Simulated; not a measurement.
# ScSi2: other elements on the same sites, part 3 of 3

The structure type of ScSi2 is kept and its elements are changed: Sc → Sb; Si → Ge. Wanted are volume, gap and formation energy of each.

DFT PBE, scalar-relativistic, plane waves, PAW.

### 8 The relaxation (ScGe2)

File input.yaml:

```yaml
crystal:
  lattice:
    - [4.1603573117, 0.0, 0.0]
    - [-2.0801786558, 3.6029751207, 0.0]
    - [0.0, 0.0, 3.7200775622]
  atoms:
    - { symbol: Sc, position: [0.0, 0.0, 0.0] }
    - { symbol: Ge, position: [0.3333333333, 0.6666666667, 0.5] }
    - { symbol: Ge, position: [0.6666666667, 0.3333333333, 0.5] }
basis:
  ecutwfc: 420
kpoints:
  mp_grid: { grid: [12, 12, 12] }
hamiltonian:
  xc: pbe
scf:
  occupations: { method: gaussian, width: 0.1 }
output:
  forces: true
  stress: true
  eigenvalues: true
relax:
  adjacent_minimum: "off"
  f_tol: 0.01
  max_steps: 60
  cell: { stress_tol: 0.1 }
```

Run with:

```console
$ dft run input.yaml --threads 1 --pin off --max-ram 2560MiB --backend cpu --events-out ev --progress --plain --runs-dir out
```

Output:

```text
Warning: RAYON_NUM_THREADS=1 ignored (pool sized by the plan → 1); use --threads N
Engine: dft, x86_64-unknown-linux-gnu
Pseudopotentials: kind: paw
Pseudopotential: Sc, paw, valence charge 11, recommended cutoff 420 eV (normal), Sc.paw
Pseudopotential: Ge, paw, valence charge 14, recommended cutoff 420 eV (normal), Ge.paw
Functional definition: PBE
  parameter kappa = 0.804
  parameter beta = 0.06672455060314922
  exchange = pbe_x(kappa = kappa, mu = beta*pi^2/3)
  correlation = pbe_c(beta = beta)
Crystal: 3 atoms, lattice volume = 55.763 Å³
Basis set: ecut = 420 eV, 1075 PW (Γ), exchange–correlation on 60×60×50 points (8 copies of the dense FFT grid, shifted against one another)
Bands: 24, of which v1, the nominal top of the filled ones, is band 20 counted from 1 (19 counted from 0)
Symmetry: 24 space group operations
Space group: P6/mmm (ITA 191), of the structure as read, at distance tolerance 3.8e-5 Å
k-points: 133 of 1728
Non-local potential: Sc, projectors of the file, l = 0: 3, l = 1: 2, l = 2: 3, l = 3: 1
Non-local potential: Ge, projectors of the file, l = 0: 2, l = 1: 2, l = 2: 3, l = 3: 1
PAW form: soft (Blöchl's): semilocal exchange-correlation on the pseudo side does not see the compensation charge
PAW one-centre angular grid: Sc, 590 points (default); XC on 64 Gauss nodes
PAW one-centre angular grid: Ge, 590 points (default); XC on 64 Gauss nodes
Initial density: superposition of atomic densities (neutral atoms: chi_scale 0, normalization atom), corrected by the library's trained network
Initial wavefunctions: pseudopotential atomic-orbital guess
Functional: x = pbe(κ = 0.804, μ = 0.2195149727645171), c = pbe(β = 0.06672455060314922)
SCF iter   1: F=—  HF=-10726.454733 eV  |F-HF|=—  |Δ(HF+E_count)|=         —  Δρ=2.46e-3  dr2=3.52e-3  ethr=1.77e-3  ⟨swp⟩=5.1  Hψ=12349  notcnv=0
preconditioner: auto → Kerker (q_TF=auto, 2.570 Å⁻¹)  [metal: Δε(μ)=0.008 eV  Ē_g=21.279 eV  σ=0.100 eV  W_gap=0.05  n_scr=20 (ndim 8)  ℏωp=30.2 eV  f_vac=0.000  D(μ)=1.94/eV (n_scr^D=20)]
SCF iter   2: F=—  HF=-10726.453960 eV  |F-HF|=—  |Δ(HF+E_count)|=   7.73e-4  Δρ=1.01e-3  dr2=3.68e-4  ethr=9.04e-6  ⟨swp⟩=1.6  Hψ=4758  notcnv=0
SCF iter   3: F=—  HF=-10726.453990 eV  |F-HF|=—  |Δ(HF+E_count)|=   3.01e-5  Δρ=4.38e-4  dr2=8.27e-5  ethr=9.43e-7  ⟨swp⟩=2.1  Hψ=3749  notcnv=0  defer=3
SCF iter   4: F=—  HF=-10726.453993 eV  |F-HF|=—  |Δ(HF+E_count)|=   2.94e-6  Δρ=1.19e-4  dr2=1.07e-5  ethr=2.12e-7  ⟨swp⟩=2.7  Hψ=5567  notcnv=0  defer=3
SCF iter   5: F=—  HF=-10726.453989 eV  |F-HF|=—  |Δ(HF+E_count)|=   3.88e-6  Δρ=4.59e-5  dr2=1.47e-6  ethr=2.74e-8  ⟨swp⟩=2.0  Hψ=5210  notcnv=0  defer=3
SCF iter   6: F=-10726.453989 eV  HF=-10726.453989 eV  |F-HF|=6.99e-9  |Δ(HF+E_count)|=   1.10e-7  Δρ=1.29e-5  dr2=7.76e-8  ethr=2.56e-10  ⟨swp⟩=3.0  Hψ=12247  notcnv=0
SCF 1 converged in 6 iterations: F = -10726.453989 eV  dr2 = 7.76e-8
relax step   1: F+E_penalty+E_count = -10726.45398871 eV  Δ(F+E_penalty+E_count) = +0.000e0 eV  max|allowed force component| = 2.714e-16 eV/Å  Δτ_max = 0.0000 Å  P = +6.473 GPa  Ω = 55.763 Å³  (6 SCF iters, dr2 threshold 1.00e-7 eV, accepted)
Crystal: 3 atoms, lattice volume = 58.409 Å³
Basis set: ecut = 420 eV, 1147 PW (Γ), exchange–correlation on 60×60×50 points (8 copies of the dense FFT grid, shifted against one another)
Initial density: handed on by an earlier stage of this run
Initial wavefunctions: those handed on with the density
iter 1 solved again at ethr=2.85e-5 eV; its pass at ethr=3.10e-3 eV (dr2=1.11e-2 eV) is discarded
SCF iter   1: F=—  HF=-10726.596062 eV  |F-HF|=—  |Δ(HF+E_count)|=         —  Δρ=3.82e-3  dr2=1.11e-2  ethr=2.85e-5  ⟨swp⟩=1.1  Hψ=16109  notcnv=0
preconditioner: auto → Kerker (q_TF=auto, 2.551 Å⁻¹)  [metal: Δε(μ)=0.007 eV  Ē_g=21.169 eV  σ=0.100 eV  W_gap=0.04  n_scr=20 (ndim 8)  ℏωp=29.6 eV  f_vac=0.000  D(μ)=1.73/eV (n_scr^D=8)]
SCF iter   2: F=—  HF=-10726.594608 eV  |F-HF|=—  |Δ(HF+E_count)|=   1.45e-3  Δρ=1.97e-3  dr2=1.77e-3  ethr=2.85e-5  ⟨swp⟩=2.0  Hψ=3464  notcnv=0
SCF iter   3: F=—  HF=-10726.594560 eV  |F-HF|=—  |Δ(HF+E_count)|=   4.82e-5  Δρ=8.15e-4  dr2=3.35e-4  ethr=4.55e-6  ⟨swp⟩=2.2  Hψ=4097  notcnv=0
SCF iter   4: F=—  HF=-10726.594551 eV  |F-HF|=—  |Δ(HF+E_count)|=   9.02e-6  Δρ=1.98e-4  dr2=2.46e-5  ethr=8.58e-7  ⟨swp⟩=2.0  Hψ=5263  notcnv=0
SCF iter   5: F=—  HF=-10726.594470 eV  |F-HF|=—  |Δ(HF+E_count)|=   8.15e-5  Δρ=7.63e-5  dr2=4.96e-6  ethr=6.32e-8  ⟨swp⟩=2.0  Hψ=5176  notcnv=0
SCF iter   6: F=-10726.594469 eV  HF=-10726.594469 eV  |F-HF|=7.13e-8  |Δ(HF+E_count)|=   8.10e-7  Δρ=1.75e-5  dr2=2.53e-7  ethr=7.69e-10  ⟨swp⟩=3.0  Hψ=13499  notcnv=0
the search or the solves at the SCF's close seem to have found levels that the self-consistency loop had missed (the run counts 1). By its estimate they hold under 1e-12 electrons; where the run keeps them, the occupations were computed again with them
SCF 2 converged in 6 iterations: F = -10726.594469 eV  dr2 = 2.53e-7
relax step   2: F+E_penalty+E_count = -10726.59446887 eV  Δ(F+E_penalty+E_count) = -1.405e-1 eV  max|allowed force component| = 1.850e-16 eV/Å  Δτ_max = 0.0000 Å  P = +1.528 GPa  Ω = 58.409 Å³  energy of the carried Pulay correction = -6.023e-4 eV  (6 SCF iters, dr2 threshold 3.00e-7 eV, accepted)
Crystal: 3 atoms, lattice volume = 58.960 Å³
iter 1 solved again at ethr=2.25e-6 eV; its pass at ethr=3.10e-3 eV (dr2=8.79e-4 eV) is discarded
SCF iter   1: F=—  HF=-10726.606504 eV  |F-HF|=—  |Δ(HF+E_count)|=         —  Δρ=1.28e-3  dr2=8.42e-4  ethr=2.25e-6  ⟨swp⟩=2.2  Hψ=18126  notcnv=0
preconditioner: auto → Kerker (q_TF=auto, 2.547 Å⁻¹)  [metal: Δε(μ)=0.008 eV  Ē_g=21.039 eV  σ=0.100 eV  W_gap=0.04  n_scr=20 (ndim 8)  ℏωp=29.4 eV  f_vac=0.000  D(μ)=1.75/eV (n_scr^D=8)]
SCF iter   2: F=—  HF=-10726.606430 eV  |F-HF|=—  |Δ(HF+E_count)|=   7.36e-5  Δρ=7.72e-4  dr2=3.29e-4  ethr=2.16e-6  ⟨swp⟩=1.7  Hψ=3325  notcnv=0
SCF iter   3: F=—  HF=-10726.606393 eV  |F-HF|=—  |Δ(HF+E_count)|=   3.71e-5  Δρ=1.90e-4  dr2=2.69e-5  ethr=8.43e-7  ⟨swp⟩=2.2  Hψ=4135  notcnv=0
SCF iter   4: F=—  HF=-10726.606296 eV  |F-HF|=—  |Δ(HF+E_count)|=   9.74e-5  Δρ=6.20e-5  dr2=2.73e-6  ethr=6.91e-8  ⟨swp⟩=2.0  Hψ=5484  notcnv=0
SCF iter   5: F=—  HF=-10726.606295 eV  |F-HF|=—  |Δ(HF+E_count)|=   7.11e-7  Δρ=2.43e-5  dr2=3.84e-7  ethr=6.99e-9  ⟨swp⟩=2.0  Hψ=5256  notcnv=0
SCF iter   6: F=-10726.606295 eV  HF=-10726.606295 eV  |F-HF|=5.43e-9  |Δ(HF+E_count)|=   6.93e-8  Δρ=8.57e-6  dr2=5.09e-8  ethr=7.69e-10  ⟨swp⟩=4.0  Hψ=9586  notcnv=0
SCF 3 converged in 6 iterations: F = -10726.606295 eV  dr2 = 5.09e-8
relax step   3: F+E_penalty+E_count = -10726.60629518 eV  Δ(F+E_penalty+E_count) = -1.183e-2 eV  max|allowed force component| = 3.331e-16 eV/Å  Δτ_max = 0.0000 Å  P = +0.425 GPa  Ω = 58.960 Å³  energy of the carried Pulay correction = -7.267e-4 eV  (6 SCF iters, dr2 threshold 3.00e-7 eV, accepted)
Crystal: 3 atoms, lattice volume = 59.261 Å³
iter 1 solved again at ethr=5.70e-7 eV; its pass at ethr=3.10e-3 eV (dr2=2.22e-4 eV) is discarded
SCF iter   1: F=—  HF=-10726.606976 eV  |F-HF|=—  |Δ(HF+E_count)|=         —  Δρ=3.95e-4  dr2=2.23e-4  ethr=5.70e-7  ⟨swp⟩=2.0  Hψ=15428  notcnv=0
preconditioner: auto → Kerker (q_TF=auto, 2.545 Å⁻¹)  [metal: Δε(μ)=0.009 eV  Ē_g=21.020 eV  σ=0.100 eV  W_gap=0.05  n_scr=20 (ndim 8)  ℏωp=29.3 eV  f_vac=0.000  D(μ)=1.76/eV (n_scr^D=8)]
SCF iter   2: F=—  HF=-10726.606847 eV  |F-HF|=—  |Δ(HF+E_count)|=   1.29e-4  Δρ=1.61e-4  dr2=2.98e-5  ethr=5.70e-7  ⟨swp⟩=2.0  Hψ=3475  notcnv=0
SCF iter   3: F=—  HF=-10726.606840 eV  |F-HF|=—  |Δ(HF+E_count)|=   7.54e-6  Δρ=7.34e-5  dr2=6.62e-6  ethr=7.65e-8  ⟨swp⟩=2.5  Hψ=4557  notcnv=0
SCF iter   4: F=—  HF=-10726.606838 eV  |F-HF|=—  |Δ(HF+E_count)|=   1.90e-6  Δρ=2.17e-5  dr2=4.18e-7  ethr=1.70e-8  ⟨swp⟩=2.0  Hψ=5268  notcnv=0
SCF iter   5: F=-10726.606837 eV  HF=-10726.606838 eV  |F-HF|=4.51e-8  |Δ(HF+E_count)|=   2.84e-7  Δρ=9.96e-6  dr2=9.68e-8  ethr=7.69e-10  ⟨swp⟩=4.1  Hψ=10721  notcnv=0
SCF 4 converged in 5 iterations: F = -10726.606837 eV  dr2 = 9.68e-8
relax step   4: F+E_penalty+E_count = -10726.60683747 eV  Δ(F+E_penalty+E_count) = -5.423e-4 eV  max|allowed force component| = 1.480e-16 eV/Å  Δτ_max = 0.0000 Å  P = +0.104 GPa  Ω = 59.261 Å³  energy of the carried Pulay correction = -7.916e-4 eV  (5 SCF iters, dr2 threshold 3.00e-7 eV, accepted)
Crystal: 3 atoms, lattice volume = 59.363 Å³
iter 1 solved again at ethr=7.19e-8 eV; its pass at ethr=3.10e-3 eV (dr2=2.81e-5 eV) is discarded
SCF iter   1: F=—  HF=-10726.606957 eV  |F-HF|=—  |Δ(HF+E_count)|=         —  Δρ=1.40e-4  dr2=2.85e-5  ethr=7.19e-8  ⟨swp⟩=2.0  Hψ=15311  notcnv=0
preconditioner: auto → Kerker (q_TF=auto, 2.544 Å⁻¹)  [metal: Δε(μ)=0.009 eV  Ē_g=21.010 eV  σ=0.100 eV  W_gap=0.05  n_scr=20 (ndim 8)  ℏωp=29.3 eV  f_vac=0.000  D(μ)=1.77/eV (n_scr^D=8)]
SCF iter   2: F=—  HF=-10726.606864 eV  |F-HF|=—  |Δ(HF+E_count)|=   9.34e-5  Δρ=6.04e-5  dr2=4.64e-6  ethr=7.19e-8  ⟨swp⟩=2.0  Hψ=3465  notcnv=0
SCF iter   3: F=—  HF=-10726.606862 eV  |F-HF|=—  |Δ(HF+E_count)|=   1.21e-6  Δρ=2.87e-5  dr2=1.16e-6  ethr=1.19e-8  ⟨swp⟩=2.8  Hψ=5067  notcnv=0
SCF iter   4: F=—  HF=-10726.606862 eV  |F-HF|=—  |Δ(HF+E_count)|=   3.45e-7  Δρ=9.03e-6  dr2=8.11e-8  ethr=2.96e-9  ⟨swp⟩=2.0  Hψ=5267  notcnv=0
SCF iter   5: F=-10726.606862 eV  HF=-10726.606862 eV  |F-HF|=7.93e-9  |Δ(HF+E_count)|=   4.57e-8  Δρ=4.33e-6  dr2=1.80e-8  ethr=1.73e-10  ⟨swp⟩=4.0  Hψ=10199  notcnv=0
SCF 5 converged in 5 iterations: F = -10726.606862 eV  dr2 = 1.80e-8
relax step   5: F+E_penalty+E_count = -10726.60686210 eV  Δ(F+E_penalty+E_count) = -2.463e-5 eV  max|allowed force component| = 2.714e-16 eV/Å  Δτ_max = 0.0000 Å  P = +0.001 GPa  Ω = 59.363 Å³  energy of the carried Pulay correction = -8.135e-4 eV  (5 SCF iters, dr2 threshold 6.76e-8 eV, accepted)
Initial wavefunctions: pseudopotential atomic-orbital guess (no wavefunctions were taken with the density)
iter 1 solved again at ethr=1.47e-7 eV; its pass at ethr=3.10e-3 eV (dr2=5.75e-5 eV) is discarded
SCF iter   1: F=—  HF=-10726.600818 eV  |F-HF|=—  |Δ(HF+E_count)|=         —  Δρ=1.82e-3  dr2=4.48e-5  ethr=1.47e-7  ⟨swp⟩=3.0  Hψ=19629  notcnv=0
preconditioner: auto → Kerker (q_TF=auto, 2.544 Å⁻¹)  [metal: Δε(μ)=0.009 eV  Ē_g=21.007 eV  σ=0.100 eV  W_gap=0.05  n_scr=20 (ndim 8)  ℏωp=29.3 eV  f_vac=0.000  D(μ)=1.77/eV (n_scr^D=8)]
SCF iter   2: F=—  HF=-10726.606146 eV  |F-HF|=—  |Δ(HF+E_count)|=   5.33e-3  Δρ=9.24e-4  dr2=1.11e-5  ethr=1.15e-7  ⟨swp⟩=2.0  Hψ=3650  notcnv=0
SCF iter   3: F=—  HF=-10726.607932 eV  |F-HF|=—  |Δ(HF+E_count)|=   1.79e-3  Δρ=3.08e-5  dr2=9.26e-8  ethr=2.84e-8  ⟨swp⟩=2.0  Hψ=3390  notcnv=0
SCF iter   4: F=—  HF=-10726.607935 eV  |F-HF|=—  |Δ(HF+E_count)|=   2.12e-6  Δρ=6.11e-6  dr2=1.66e-8  ethr=2.38e-10  ⟨swp⟩=2.0  Hψ=5292  notcnv=0
SCF iter   5: F=—  HF=-10726.607935 eV  |F-HF|=—  |Δ(HF+E_count)|=   1.05e-8  Δρ=2.38e-6  dr2=4.16e-9  ethr=4.26e-11  ⟨swp⟩=2.0  Hψ=5117  notcnv=0
SCF iter   6: F=—  HF=-10726.607935 eV  |F-HF|=—  |Δ(HF+E_count)|=  5.60e-10  Δρ=7.19e-7  dr2=5.65e-10  ethr=1.07e-11  ⟨swp⟩=2.0  Hψ=5221  notcnv=0
SCF iter   7: F=-10726.607935 eV  HF=-10726.607935 eV  |F-HF|=3.27e-11  |Δ(HF+E_count)|=  9.09e-11  Δρ=2.68e-7  dr2=8.18e-11  ethr=1.00e-12  ⟨swp⟩=4.0  Hψ=9678  notcnv=0
SCF 6 converged in 7 iterations: F = -10726.607935 eV  dr2 = 8.18e-11
relax step   6: F+E_penalty+E_count = -10726.60793461 eV  Δ(F+E_penalty+E_count) = -1.073e-3 eV  max|allowed force component| = 1.357e-16 eV/Å  Δτ_max = 0.0000 Å  P = +0.019 GPa  Ω = 59.363 Å³  stress off target by 2.75e-2 GPa  SCF on the basis re-selected at this cell (its energy is not comparable with the rows above)  (7 SCF iters)
basis re-selected at this cell: Δ(F+E_penalty+E_count) = -1.073e-3 eV, ΔP = +0.018 GPa vs the last step (what re-selecting the basis moved, of the pressure what is left beyond the Pulay correction that the steps carried, after the strain that the cell walked since its last selection, with what the two solves' SCF thresholds leave and, on support functions, any second-order correction that the steps lacked; it is no measure of the basis error at this ecutwfc). This SCF's stress stands 2.75e-2 GPa from its target on what of the cell is left free (relax.cell.stress_tol is 1.00e-1 GPa) and its largest allowed force component is 1.36e-16 eV/Å (relax.f_tol is 1.00e-2 eV/Å): within both
SCF converged after 7 iterations
Free energy (F): -10726.607935 eV
Harris-Foulkes:  -10726.607935 eV  (|F-HF|=3.27e-11)
Internal energy: -10726.599096 eV  (E = F + TS)
E sigma→0 (E₀):  -10726.603515 eV
Entropy (-TS):   -0.008839 eV (-2.946 meV/atom)
Fermi energy:    11.233053 eV
--- Per-component energies (eV) ---
  E_band       = -378.905565
  E_kinetic    = 484.337736
  E_local      = -5297.181965  (includes V_loc(G=0)·N_el)
  E_nonlocal   = 917.316551
  E_hartree    = 2256.717883
  E_xc         = -256.939985
  E_vxc        = -260.270603  (∫ρ·V_xc dr)
  E_paw        = -4992.224792  (= ΣΔE_a)
  E_vpaw       = -736.543730  (= ΣTr[D̂ρ^β])
  E_aug_tail   = 0.000537  (compensation charges beyond the density's cutoff)
  E_ewald      = -3838.625061
  E_smearing   = -0.008839  (= −TS)
  E_closure    = -0.000000  (closes the sum)
  Σ components = -10726.607935   (vs F -10726.607935, Δ=0.00e0)
--- Forces (eV/Å), atoms counted from 1 ---
  atom   1  Sc     0.00000000     0.00000000     0.00000000
  atom   2  Ge    -0.00000000     0.00000000     0.00000000
  atom   3  Ge     0.00000000     0.00000000     0.00000000
  max |Σ_I F_I| component: 3.70e-17 eV/Å
--- Stress (GPa, compression-positive) ---
        0.027455      -0.000000       0.000000
       -0.000000       0.027455       0.000000
        0.000000       0.000000       0.002176
  P = ⅓ Tr σ = 0.0190 GPa (0.190 kbar)
--- Band table (eV; the first three rows and the last of 133) ---
  k-point 0: bands = ["-38.9141", "-17.5581", "-17.5581", "-17.4581", "-13.4371", "-13.4371", "-13.4075", "-13.3706", "-13.3706", "-13.3298", "-13.3298", "-13.2741", "-13.2741", "-13.2379", "-1.0363", "7.7252", "8.0719", "8.0719", "10.7539", "10.7595", "12.2357", "12.2357", "12.8645", "12.8645"]
  k-point 1: bands = ["-38.9137", "-17.5575", "-17.5575", "-17.4638", "-13.4370", "-13.4370", "-13.4065", "-13.3711", "-13.3711", "-13.3300", "-13.3300", "-13.2741", "-13.2741", "-13.2369", "-0.9780", "7.7816", "8.1339", "8.1339", "9.7752", "11.3500", "11.8462", "11.8462", "13.3396", "13.3396"]
  k-point 2: bands = ["-38.9127", "-17.5559", "-17.5559", "-17.4794", "-13.4370", "-13.4370", "-13.4038", "-13.3723", "-13.3723", "-13.3305", "-13.3305", "-13.2742", "-13.2742", "-13.2342", "-0.8099", "7.9462", "8.3159", "8.3159", "8.5758", "11.3405", "11.3405", "11.8163", "13.6260", "13.6260"]
  k-point 132: bands = ["-38.9078", "-17.5602", "-17.5602", "-17.5380", "-13.5426", "-13.4387", "-13.4387", "-13.3922", "-13.3257", "-13.3257", "-13.2629", "-13.2498", "-13.2498", "-13.2139", "2.4033", "2.4033", "6.7005", "8.1601", "8.1601", "12.2038", "12.4409", "12.4409", "13.4311", "13.4311"]
--- Relaxed structure (5 steps of the walk, 5 accepted, 1 SCFs on fresh bases) ---
  F+E_penalty+E_count = -10726.60793461 eV   max|allowed force component| = 1.357e-16 eV/Å   (the final SCF, on the basis selected at the relaxed cell)
  cell:  # Å, volume = 59.3634 Å³
    - [4.3546206296573775, -3.0215285601569316e-11, 0.0]
    - [-2.177310314802521, 3.771212089142184, 0.0]
    - [0.0, 0.0, 3.6148279057068797]
  atoms:
    - { symbol: Sc, position: [2.6682103219479478e-34, 1.2472571656439121e-34, 0.0] }
    - { symbol: Ge, position: [0.3333333333333333, 0.6666666666666667, 0.5] }
    - { symbol: Ge, position: [0.6666666666666666, 0.33333333333333337, 0.5] }
```

Wall time 49 s (1 thread of Intel Xeon Platinum 8488C (Sapphire Rapids), shared host); peak memory 0.52 GiB.

The steps of the relaxation:

```
step  energy from step 1 (eV/cell)  largest force component (eV/Å)  pressure (GPa)  volume (Å³)
   1                        0.0000                          0.0000            6.47        55.76
   2                       -0.1405                          0.0000            1.53        58.41
   3                       -0.1523                          0.0000            0.42        58.96
   4                       -0.1528                          0.0000            0.10        59.26
   5                       -0.1529                          0.0000            0.00        59.36
   6                       -0.1539                          0.0000            0.02        59.36
```

Step 1 is the start. Step 6 repeats the geometry before it on a plane-wave basis chosen anew for that cell, so its energy need not be comparable with the rows above.

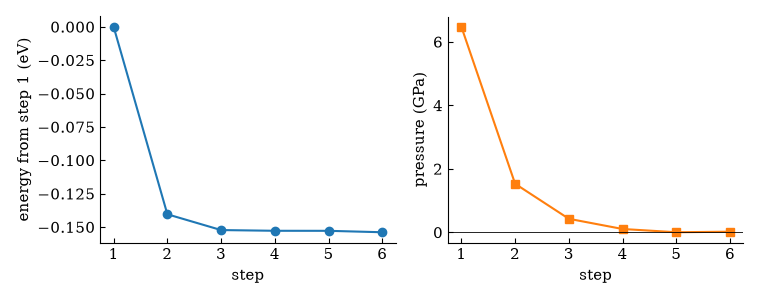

Energy and pressure along the relaxation.

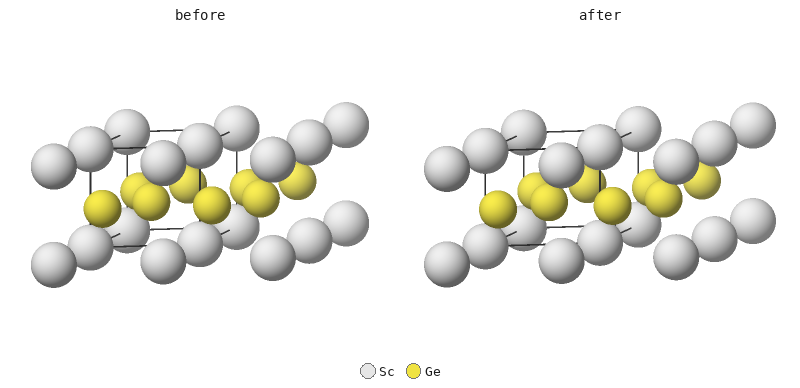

The structure before (left) and after (right) the relaxation, drawn at the same scale.

|  | before | after | change |
| --- | --- | --- | --- |
| a (Å) | 4.160 | 4.355 | +4.7 % |
| b (Å) | 4.160 | 4.355 | +4.7 % |
| c (Å) | 3.720 | 3.615 | -2.8 % |
| volume (Å³/atom) | 18.59 | 19.79 | +6.5 % |
| shortest distance (Å) | 2.402 | 2.514 | +4.7 % |
| space group (0.01 Å) | P6/mmm | P6/mmm | same |

Forces and stress were held to the start's 24 operations: a distortion of lower symmetry was not tested.

### 9 Comparison

Lengths are those of the vectors of the cell that was run:

| swap | formula | volume (Å³/atom) | a (Å) | b (Å) | c (Å) | gap (eV) | space group | ΔH_f (eV/atom) |
| --- | --- | --- | --- | --- | --- | --- | --- | --- |
| none | ScSi2 | 16.97 | 4.036 | 4.036 | 3.609 | metal | P6/mmm (191) | -0.377 |
| Sc → Sb | Si2Sb | 19.88 | 4.249 | 4.249 | 3.815 | metal | P6/mmm (191) | 0.493 |
| Si → Ge | ScGe2 | 19.79 | 4.355 | 4.355 | 3.615 | metal | P6/mmm (191) | -0.277 |

Lengths are those of the computed cell. Formation energies count from the elements' standard states in the same functional (gases as molecules), at zero temperature and without zero-point motion.

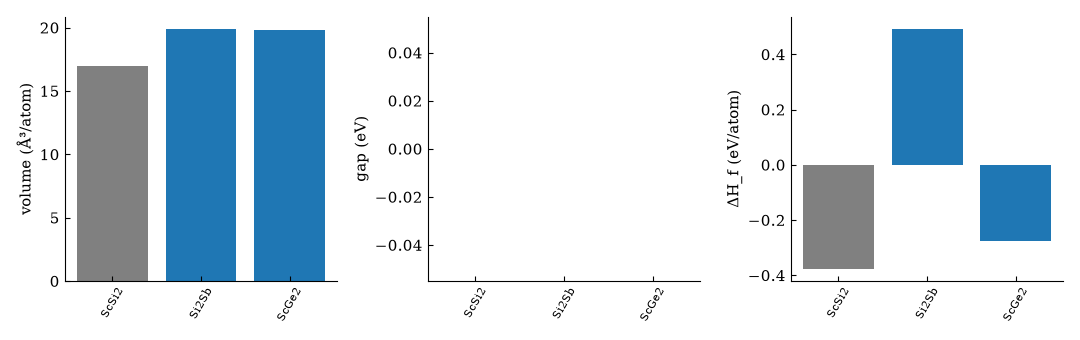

Volume, gap and formation energy of each crystal; the start is grey.

### 10 Summary of results

This closing draws on all 3 parts.

| quantity | value |
| --- | --- |
| Sc → Sb (Si2Sb) | 19.88 Å³/atom, gap none (metal), ΔH_f +0.49 eV/atom |
| Si → Ge (ScGe2) | 19.79 Å³/atom, gap none (metal), ΔH_f -0.28 eV/atom |

**Reading.** Per atom and against the relaxed parent, Si2Sb is the largest of the new crystals (+17.1 %) and ScGe2 the smallest (+16.6 %). All of them are metals at this level. ScSi2 has the lowest formation energy in this structure (-0.38 eV/atom). Si2Sb lies above the elements, so it would not form from them in this structure. A negative value alone does not show stability: other structures and competing compounds were not computed. The runs treat Sb without spin-orbit coupling.
